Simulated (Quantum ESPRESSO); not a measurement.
AsO$_{3}$: relaxation of cell and atoms

AsO$_{3}$ (P2/m, 8 atoms in the cell), computed with Kohn-Sham DFT of a periodic cell, revPBE, SSSP 1.3 efficiency PBE, no spin polarisation (Quantum ESPRESSO 7.5).

The structure was made by swapping elements on the sites of another compound; it need not be a known phase.

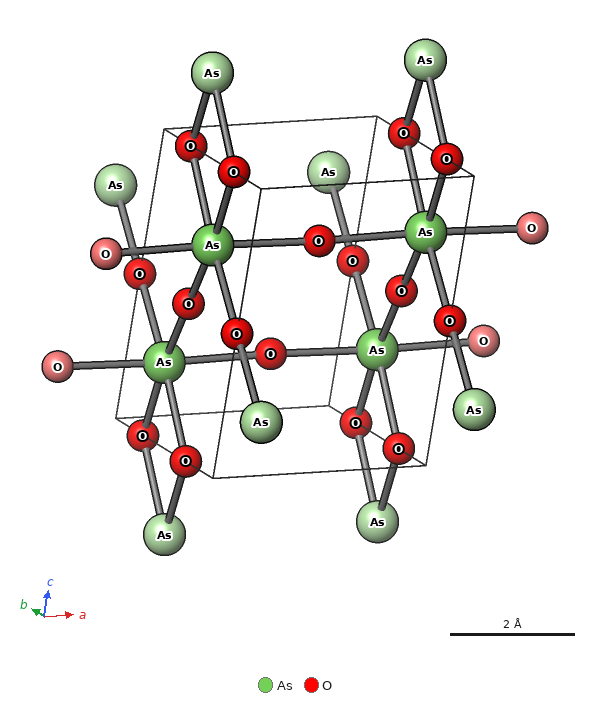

The structure (ball-and-stick view of the reduced cell, seen slightly off an axis; neighbours outside the cell are drawn fainter). An atom can appear more than once, as a periodic image. Near neighbours in the periodic cell (some may lie outside the picture): As has 6 O at 1.79 to 1.83 Å; O has 2 As at 1.79 to 1.83 Å.

**Input**
```
&CONTROL
  calculation = 'vc-relax'
  prefix = 'pwscf'
  outdir = './tmp'
  pseudo_dir = './pseudo'
  tprnfor = .true.
  tstress = .true.
  disk_io = 'low'
  nstep = 40
  forc_conv_thr = 0.0004
  etot_conv_thr = 1d-05
/
&SYSTEM
  ibrav = 0
  nat = 8
  ntyp = 2
  ecutwfc = 55
  ecutrho = 440
  nbnd = 32
  input_dft = 'revpbe'
  occupations = 'smearing'
  smearing = 'gaussian'
  degauss = 0.00367493
/
&ELECTRONS
  conv_thr = 0.0001
  electron_maxstep = 120
  mixing_beta = 0.5
  diagonalization = 'rmm-davidson'
/
&IONS
  ion_dynamics = 'bfgs'
/
&CELL
  cell_dynamics = 'bfgs'
  press = 0
  press_conv_thr = 0.3
/
ATOMIC_SPECIES
As    74.9216 As.pbe-n-rrkjus_psl.0.2.UPF
O     15.9990 O.pbe-n-kjpaw_psl.0.1.UPF
CELL_PARAMETERS angstrom
   5.2715356400    0.0000000000    0.0000000000
   0.0000000000    3.6093246100    0.0000000000
  -2.6173827100    0.0000000000    5.2624364900
ATOMIC_POSITIONS crystal
As     0.6353623200    0.0000000000    0.2692815100
As     0.3646376800    0.0000000000    0.7307184900
O      0.0000000000    0.0000000000    0.5000000000
O      0.5000000000    0.0000000000    0.5000000000
O      0.3609506600    0.5000000000    0.7236931300
O      0.6390493400    0.5000000000    0.2763068700
O      0.2797995300    0.0000000000    0.0011469000
O      0.7202004700    0.0000000000    0.9988531000
K_POINTS automatic
3 3 2 0 0 0
```

Run on 1 thread of AMD EPYC (Zen 3), 16 GiB of memory available, shared host.

Launch command:
```bash
OMP_NUM_THREADS=1 pw.x -in pw.in > pw.out
```

**What the program printed**
```
This program is part of the open-source Quantum ESPRESSO suite
     for quantum simulation of materials; please cite
         "P. Giannozzi et al., J. Phys.:Condens. Matter 21 395502 (2009);
         "P. Giannozzi et al., J. Phys.:Condens. Matter 29 465901 (2017);
         "P. Giannozzi et al., J. Chem. Phys. 152 154105 (2020);
          URL
     in publications or presentations arising from this work. More details at

     file O.pbe-n-kjpaw_psl.0.1.UPF: wavefunction(s)  2P renormalized

     IMPORTANT: XC functional enforced from input :
     Exchange-correlation= REVPBE
                           (   1   4   4   4   0   0   0)
     Any further DFT definition will be discarded
     Please, verify this is what you really want

     Message from routine setup:
     using ibrav=0 with symmetry is DISCOURAGED, use correct ibrav instead

     G-vector sticks info
     --------------------
     sticks:   dense  smooth     PW     G-vecs:    dense   smooth      PW
     Sum        2383    1191    337               105341    37243    5513

     Using Slab Decomposition

     bravais-lattice index     =            0
     lattice parameter (alat)  =       9.9618  a.u.
     unit-cell volume          =     675.6885 (a.u.)^3
     number of atoms/cell      =            8
     number of atomic types    =            2
     number of electrons       =        46.00
     number of Kohn-Sham states=           32
     kinetic-energy cutoff     =      55.0000  Ry
     charge density cutoff     =     440.0000  Ry
     scf convergence threshold =      1.0E-04
     mixing beta               =       0.5000
     number of iterations used =            8  plain     mixing
     energy convergence thresh.=      1.0E-05
     force convergence thresh. =      4.0E-04
     press convergence thresh. =      3.0E-01
     Exchange-correlation= REVPBE
                           (   1   4   4   4   0   0   0)
     nstep                     =           40

     celldm(1)=   9.961759  celldm(2)=   0.000000  celldm(3)=   0.000000
     celldm(4)=   0.000000  celldm(5)=   0.000000  celldm(6)=   0.000000

     crystal axes: (cart. coord. in units of alat)
               a(1) = (   1.000000   0.000000   0.000000 )
               a(2) = (   0.000000   0.684682   0.000000 )
               a(3) = (  -0.496512   0.000000   0.998274 )

     reciprocal axes: (cart. coord. in units 2 pi/alat)
               b(1) = (  1.000000 -0.000000  0.497371 )
               b(2) = (  0.000000  1.460532 -0.000000 )
               b(3) = (  0.000000  0.000000  1.001729 )

     PseudoPot. # 1 for As read from file:
     As.pbe-n-rrkjus_psl.0.2.UPF
     Pseudo is Ultrasoft + core correction, Zval =  5.0
     Generated using "atomic" code by A. Dal Corso  v.5.0.99 svn rev. 10869
     Using radial grid of 1209 points,  4 beta functions with:
                l(1) =   0
                l(2) =   0
                l(3) =   1
                l(4) =   1
     Q(r) pseudized with 0 coefficients

     PseudoPot. # 2 for O  read from file:
     O.pbe-n-kjpaw_psl.0.1.UPF
     Pseudo is Projector augmented-wave + core cor, Zval =  6.0
     Generated using "atomic" code by A. Dal Corso  v.5.0.99 svn rev. 10869
     Shape of augmentation charge: BESSEL
     Using radial grid of 1095 points,  4 beta functions with:
                l(1) =   0
                l(2) =   0
                l(3) =   1
                l(4) =   1
     Q(r) pseudized with 0 coefficients

     atomic species   valence    mass     pseudopotential
     As                5.00    74.92160     As( 1.00)
     O                 6.00    15.99900     O ( 1.00)

      4 Sym. Ops., with inversion, found

   Cartesian axes

     site n.     atom                  positions (alat units)
         1        As     tau(   1) = (   0.5016607   0.0000000   0.2688167  )
         2        As     tau(   2) = (   0.0018269   0.0000000   0.7294572  )
         3        O      tau(   3) = (  -0.2482562   0.0000000   0.4991370  )
         4        O      tau(   4) = (   0.2517438   0.0000000   0.4991370  )
         5        O      tau(   5) = (   0.0016281   0.3423409   0.7224440  )
         6        O      tau(   6) = (   0.5018596   0.3423409   0.2758299  )
         7        O      tau(   7) = (   0.2792301   0.0000000   0.0011449  )
         8        O      tau(   8) = (   0.2242575   0.0000000   0.9971290  )

     number of k points=     8  Gaussian smearing, width (Ry)=  0.0037
                       cart. coord. in units 2pi/alat
        k(    1) = (   0.0000000   0.0000000   0.0000000), wk =   0.1111111
        k(    2) = (   0.0000000   0.0000000  -0.5008645), wk =   0.1111111
        k(    3) = (   0.0000000   0.4868441   0.0000000), wk =   0.2222222
        k(    4) = (   0.0000000   0.4868441  -0.5008645), wk =   0.2222222
        k(    5) = (   0.3333333   0.0000000   0.1657903), wk =   0.2222222
        k(    6) = (   0.3333333   0.0000000  -0.3350742), wk =   0.2222222
        k(    7) = (   0.3333333   0.4868441   0.1657903), wk =   0.4444444
        k(    8) = (   0.3333333   0.4868441  -0.3350742), wk =   0.4444444

     Dense  grid:   105341 G-vectors     FFT dimensions: (  72,  45,  75)

     Smooth grid:    37243 G-vectors     FFT dimensions: (  48,  36,  54)

     Initial potential from superposition of free atoms

     starting charge      45.9995, renormalised to      46.0000
     Starting wfcs are   32 randomized atomic wfcs

     Self-consistent Calculation

     iteration #  1     ecut=    55.00 Ry     beta= 0.50
     Davidson diagonalization with overlap
     ethr =  1.00E-02,  avg # of iterations =  5.6

     total energy              =    -285.84141855 Ry
     estimated scf accuracy    <       1.43680264 Ry

     iteration #  2     ecut=    55.00 Ry     beta= 0.50
     Davidson diagonalization with overlap
     ethr =  3.12E-03,  avg # of iterations =  2.0

     total energy              =    -286.11095321 Ry
     estimated scf accuracy    <       0.50569314 Ry

     iteration #  3     ecut=    55.00 Ry     beta= 0.50
     RMM-DIIS diagonalization
     ethr =  1.10E-03,  avg # of iterations =  2.7

     total energy              =    -286.25231693 Ry
     estimated scf accuracy    <       0.66154188 Ry

     iteration #  4     ecut=    55.00 Ry     beta= 0.50
     RMM-DIIS diagonalization
     ethr =  1.10E-03,  avg # of iterations =  2.5

     total energy              =    -286.28425370 Ry
     estimated scf accuracy    <       0.08186614 Ry

     iteration #  5     ecut=    55.00 Ry     beta= 0.50
     Davidson diagonalization with overlap
     ethr =  1.78E-04,  avg # of iterations =  3.0

     total energy              =    -286.28351254 Ry
     estimated scf accuracy    <       0.06202987 Ry

     iteration #  6     ecut=    55.00 Ry     beta= 0.50
     RMM-DIIS diagonalization
     ethr =  1.35E-04,  avg # of iterations =  2.5

     total energy              =    -286.29063532 Ry
     estimated scf accuracy    <       0.02928319 Ry

     iteration #  7     ecut=    55.00 Ry     beta= 0.50
     RMM-DIIS diagonalization
     ethr =  6.37E-05,  avg # of iterations =  2.5

     total energy              =    -286.28657098 Ry
     estimated scf accuracy    <       0.03767862 Ry

     iteration #  8     ecut=    55.00 Ry     beta= 0.50
     RMM-DIIS diagonalization
     ethr =  6.37E-05,  avg # of iterations =  2.5

     total energy              =    -286.29181329 Ry
     estimated scf accuracy    <       0.01315052 Ry

     iteration #  9     ecut=    55.00 Ry     beta= 0.50
     RMM-DIIS diagonalization
     ethr =  2.86E-05,  avg # of iterations =  2.5

     total energy              =    -286.29143089 Ry
     estimated scf accuracy    <       0.00454094 Ry

     iteration # 10     ecut=    55.00 Ry     beta= 0.50
     Davidson diagonalization with overlap
     ethr =  9.87E-06,  avg # of iterations =  6.6

     total energy              =    -286.29164022 Ry
     estimated scf accuracy    <       0.00026338 Ry

[... 129 further cycles ...]
     iteration #  3     ecut=    55.00 Ry     beta= 0.50
     RMM-DIIS diagonalization
     ethr =  1.62E-03,  avg # of iterations =  2.6

     total energy              =    -286.28365955 Ry
     estimated scf accuracy    <       0.59809652 Ry

     iteration #  4     ecut=    55.00 Ry     beta= 0.50
     RMM-DIIS diagonalization
     ethr =  1.30E-03,  avg # of iterations =  2.5

     total energy              =    -286.32696800 Ry
     estimated scf accuracy    <       0.09205099 Ry

     iteration #  5     ecut=    55.00 Ry     beta= 0.50
     Davidson diagonalization with overlap
     ethr =  2.00E-04,  avg # of iterations =  1.5

     total energy              =    -286.32241959 Ry
     estimated scf accuracy    <       0.04045248 Ry

     iteration #  6     ecut=    55.00 Ry     beta= 0.50
     RMM-DIIS diagonalization
     ethr =  8.79E-05,  avg # of iterations =  2.5

     total energy              =    -286.33002951 Ry
     estimated scf accuracy    <       0.02614933 Ry

     iteration #  7     ecut=    55.00 Ry     beta= 0.50
     RMM-DIIS diagonalization
     ethr =  5.68E-05,  avg # of iterations =  2.5

     total energy              =    -286.32936285 Ry
     estimated scf accuracy    <       0.01268180 Ry

     iteration #  8     ecut=    55.00 Ry     beta= 0.50
     RMM-DIIS diagonalization
     ethr =  2.76E-05,  avg # of iterations =  2.5

     total energy              =    -286.33122954 Ry
     estimated scf accuracy    <       0.00251698 Ry

     iteration #  9     ecut=    55.00 Ry     beta= 0.50
     RMM-DIIS diagonalization
     ethr =  5.47E-06,  avg # of iterations =  2.6

     total energy              =    -286.33139483 Ry
     estimated scf accuracy    <       0.00008694 Ry

     iteration # 10     ecut=    55.00 Ry     beta= 0.50
     Davidson diagonalization with overlap
     ethr =  1.89E-07,  avg # of iterations =  5.2

     total energy              =    -286.33140014 Ry
     estimated scf accuracy    <       0.00002314 Ry

     iteration # 11     ecut=    55.00 Ry     beta= 0.50
     RMM-DIIS diagonalization
     ethr =  5.03E-08,  avg # of iterations =  2.5

     total energy              =    -286.33140318 Ry
     estimated scf accuracy    <       0.00000981 Ry

     iteration # 12     ecut=    55.00 Ry     beta= 0.50
     RMM-DIIS diagonalization
     ethr =  2.13E-08,  avg # of iterations =  2.5
```

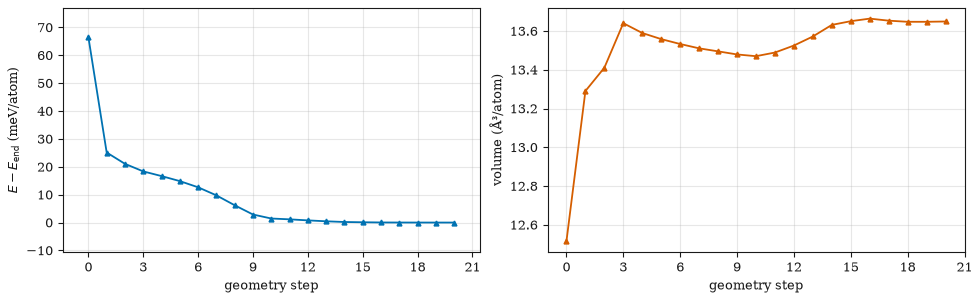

Progress of the relaxation, step by step (steps are counted from 0).

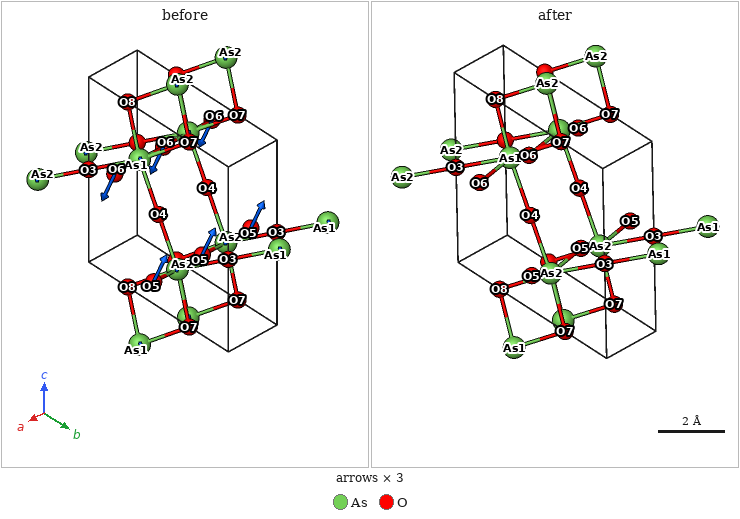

Before (left) and after (right) the relaxation, at one scale (ball-and-stick view of the reduced cell, with bonded neighbours outside it, seen slightly off an axis). The blue arrows give the displacements (without the part carried along by the change of the cell), magnified 3 times. Over 20 geometry steps the energy falls by 66.5 meV per atom. Largest force component: 2 eV/Å at the start, 0.0056 eV/Å at the end. The largest moves relative to the cell, 0.35 Å, are those of O5 and O6. Largest moves by element: O 0.35 Å, As 0.04 Å. The drawn cell changes as follows: a 3.609 → 3.656 Å (+1.3 %), b 5.272 → 5.613 Å (+6.5 %), c 5.877 → 6.019 Å (+2.4 %), α 116.4° → 117.9°; the volume changes by +9.1 %. Among the contacts that change: As1–O3 1.792 → 1.894 Å, As1–O6 1.805 → 1.877 Å, As1–O7 1.835 → 1.861 Å. Among the angles that change: As2–O5–As2 177.7° → 153.8°, O6–As1–O6 177.7° → 153.8°, O6–As1–O7 90.9° → 99.8°. The space group stays P2/m (No. 10). (Atoms are counted from 1 in the order of the input.)

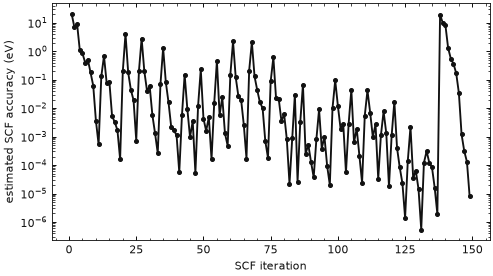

Convergence of the self-consistent field: estimated SCF accuracy against the iteration. The field takes 149 iterations in all.

```
     End of self-consistent calculation

          k = 0.0000 0.0000 0.0000 (  5099 PWs)   bands (ev):

   -18.1875 -16.1920 -15.7079 -14.9231 -14.6471 -13.9959  -7.4425  -4.9275
    -4.0832  -3.7989  -3.3794  -3.2564  -2.0411   0.6379   0.8538   0.9028
     0.9616   1.0169   1.3982   1.5540   1.6205   1.6788   1.9391   1.9530
     1.9676   6.7950   9.6681  12.1594  12.5207  12.5544  12.7047  12.7965

          k =-0.0012 0.0000-0.4953 (  5056 PWs)   bands (ev):

   -17.5255 -17.5013 -15.3238 -15.0637 -14.1275 -14.0146  -6.2126  -5.4742
    -4.6864  -4.6469  -4.4292  -3.1069  -0.3945   0.1308   0.2578   0.8773
     0.9724   1.0546   1.5005   1.6547   1.7318   1.7928   1.8215   2.1826
     3.1501   6.7459   9.7475  11.0724  11.5396  12.5267  12.7583  13.0588

          k = 0.0000 0.4807 0.0000 (  5090 PWs)   bands (ev):

   -17.6015 -15.6944 -15.6636 -14.9799 -14.8711 -14.6143 -10.0530  -5.8299
    -3.1457  -2.9122  -2.1984  -1.8462  -0.9573  -0.8553  -0.6223   0.3299
     0.4249   0.7236   1.0814   1.6381   1.9313   1.9841   2.1889   2.5986
     4.9843   7.2728   9.9050  10.2704  11.3061  11.4929  12.6004  12.9883

          k =-0.0012 0.4807-0.4953 (  5084 PWs)   bands (ev):

   -17.0426 -16.7963 -15.3586 -15.2707 -14.9712 -14.1013  -8.7858  -7.2214
    -4.3984  -2.8574  -1.9208  -1.3724  -1.1675  -0.2839  -0.2326   0.1929
     0.4213   0.9805   1.4973   1.6357   1.6777   1.8600   2.1961   2.6027
     5.5549   7.2573   9.0861   9.9856  10.5207  11.6263  12.8281  13.6653

          k = 0.3135 0.0000 0.1647 (  5071 PWs)   bands (ev):

   -17.9714 -16.8083 -15.5794 -14.8638 -14.3806 -14.0303  -6.9250  -4.9303
    -4.7763  -4.2807  -3.2502  -3.1280  -1.6608   0.3723   0.4548   0.8890
     1.0062   1.1807   1.1851   1.4063   1.4848   1.5719   1.7187   1.8489
     3.9780   6.1007  10.6448  11.0642  12.5633  12.5690  12.6233  13.2352

          k = 0.3123 0.0000-0.3306 (  5084 PWs)   bands (ev):

   -17.8206 -17.0889 -15.5241 -14.8926 -14.2159 -14.0676  -6.4988  -5.5015
    -4.6805  -4.3925  -3.6923  -2.9690  -1.1261  -0.0345   0.4461   0.8707
     0.9907   1.2144   1.3131   1.4068   1.5235   1.6507   1.7796   1.8083
     4.3711   5.8834  10.4270  11.2131  12.5039  12.5590  12.6811  12.9935

          k = 0.3135 0.4807 0.1647 (  5078 PWs)   bands (ev):

   -17.4011 -16.1817 -15.5558 -15.0525 -14.9264 -14.4630  -9.2060  -6.9060
    -3.2021  -2.8782  -2.0624  -1.4462  -1.0244  -0.9109  -0.5747   0.0234
     0.6893   1.1258   1.2307   1.2841   1.5651   1.7941   2.3436   2.4927
     5.6164   6.8565  10.2238  10.5378  10.8617  11.4544  12.7598  13.5398

          k = 0.3123 0.4807-0.3306 (  5069 PWs)   bands (ev):

   -17.2661 -16.4323 -15.5124 -15.1175 -14.9434 -14.3357  -8.6983  -7.4628
    -3.5926  -2.7261  -2.0579  -1.3617  -1.0123  -0.6533  -0.5866   0.0591
     0.7452   0.7672   1.3092   1.5197   1.6067   1.8041   2.2160   2.5415
     5.9462   6.6322   9.9765  10.4381  10.6648  11.6100  13.1846  13.3282

     the Fermi energy is     2.2181 ev

!    total energy              =    -286.33140397 Ry
     estimated scf accuracy    <       0.00000058 Ry
     smearing contrib. (-TS)   =      -0.00088340 Ry
     internal energy E=F+TS    =    -286.33052057 Ry

     The total energy is F=E-TS. E is the sum of the following terms:
     one-electron contribution =    -108.02279341 Ry
     hartree contribution      =      78.30231695 Ry
     xc contribution           =     -62.67504767 Ry
     ewald contribution        =    -136.30392803 Ry
     one-center paw contrib.   =     -57.63106840 Ry

     convergence has been achieved in  12 iterations

     Forces acting on atoms (cartesian axes, Ry/au):

     atom    1 type  1   force =     0.00011551    0.00000000   -0.00018486
     atom    2 type  1   force =    -0.00011551    0.00000000    0.00018486
     atom    3 type  2   force =     0.00000000    0.00000000    0.00000000
     atom    4 type  2   force =     0.00000000    0.00000000    0.00000000
     atom    5 type  2   force =    -0.00026035    0.00000000   -0.00005262
     atom    6 type  2   force =     0.00026035    0.00000000    0.00005262
     atom    7 type  2   force =     0.00007215   -0.00000000    0.00011108
     atom    8 type  2   force =    -0.00007215   -0.00000000   -0.00011108

     Total force =     0.000521     Total SCF correction =     0.000798
     SCF correction compared to forces is large: reduce conv_thr to get better values

     Computing stress (Cartesian axis) and pressure

          total   stress  (Ry/bohr**3)                   (kbar)     P=       -1.17
  -0.00000868   0.00000000   0.00000011           -1.28        0.00        0.02
   0.00000000  -0.00000930   0.00000000            0.00       -1.37        0.00
   0.00000011   0.00000000  -0.00000588            0.02        0.00       -0.86

=------------------------------------------------------------------------------=
   JOB DONE.
=------------------------------------------------------------------------------=
```

**Summary**

```tsv
quantity	value
outcome	converged
space group (tolerance 0.01 Å)	P2/m (10)
electrons treated	46
free energy	−3895.7372 eV
Fermi energy	2.218 eV
gap on the k-point mesh	none (metallic)
pressure	−0.12 GPa
final volume	109.19 Å³
largest force (length of the vector) at the end	0.007 eV/Å
final cell	a = 5.613 Å, b = 3.656 Å, c = 6.019 Å, α = 90.00°, β = 117.86°, γ = 90.00°
wall time	6.1 min
peak memory	0.21 GiB
```

**Remarks**

Settings chosen away from the usual ones: diagonalization set to rmm-davidson; conv_thr set to 0.0001. The settings depart from the standard set-up of this series, which can bear on the numbers. Further notes kept with the run: potentials made for another functional. Notes on the run: SCF correction compared to forces is large. Points of doubt noted for this run: coarse mesh; potentials made for another functional.
